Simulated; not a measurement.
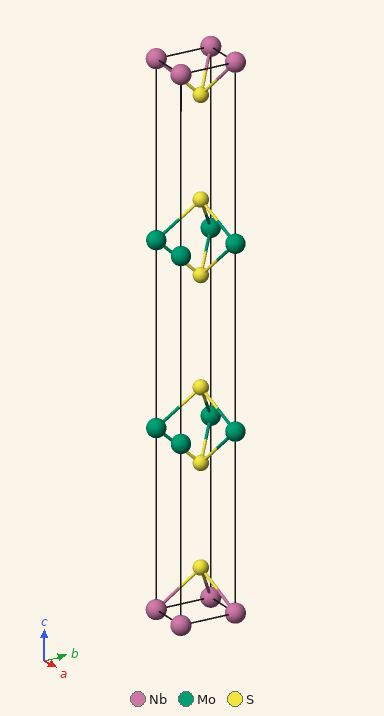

A ball-and-stick rendering, viewed slightly off an axis. Lines trace the edges of the conventional unit cell. Cell: a = 3.24 Å, b = 3.24 Å, c = 22.52 Å, α = 90.00°, β = 90.00°, γ = 120.00°.

The cell started as a structure type filled with these elements by a generator (whether the compound takes this form wasn't checked). Earlier steps of the study, as a rule a relaxation of our own, may have changed the cell and positions, so they can lie some per cent off the listed ones. It was the input of a calculation with the program.

Q: Give a description of the structure.

A: The formula is NbMo2S6. The atoms follow space group P-6m2 (No. 187); the Bravais lattice is primitive hexagonal. Cell content 1 Nb, 2 Mo, 6 S; Z = 1. Nb bonds to six S in a trigonal prismatic arrangement at about 2.5 Å. The Mo atoms are each bonded to six S in a trigonal prismatic arrangement at about 2.4 Å. S takes three kinds of site: 2h with three Mo in a trigonal pyramidal arrangement at about 2.4 Å; 2h with three Nb in a trigonal pyramidal arrangement at about 2.5 Å; 2h with three Mo in a trigonal pyramidal arrangement at about 2.4 Å. Not all metal-metal contacts are counted. The bonds build NbS2 and MoS2 layers parallel to (001).

Results below were computed with DFT PBE, scalar-relativistic, plane waves, PAW; the settings were plane waves to 420 eV, 12×12×2 k-points, Gaussian smearing of 0.1 eV, no spin polarisation.

Q: Is the electronic structure metallic or gapped?

A: A metal: bands cross the Fermi level.

Q: Predict the Bader charges.

A: Nb +1.59 e; Mo +1.26 e; S -0.80 to -0.62 e.

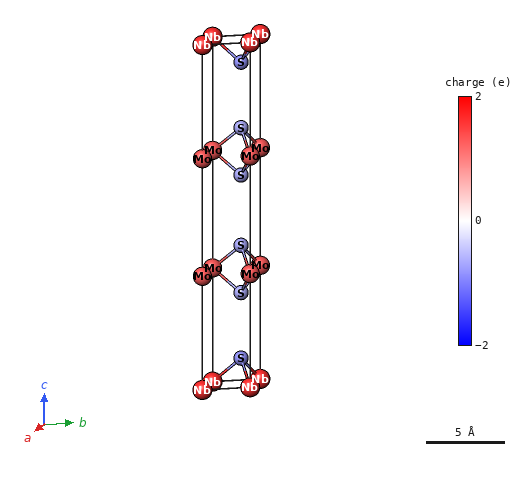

The atoms coloured by those charges. The run's cell of 9 atoms is drawn.

Q: Do the forces and the stress vanish for this geometry?

A: Yes. All forces vanish to within 0.01 eV/Å. The pressure is 0.0 GPa, close to zero.
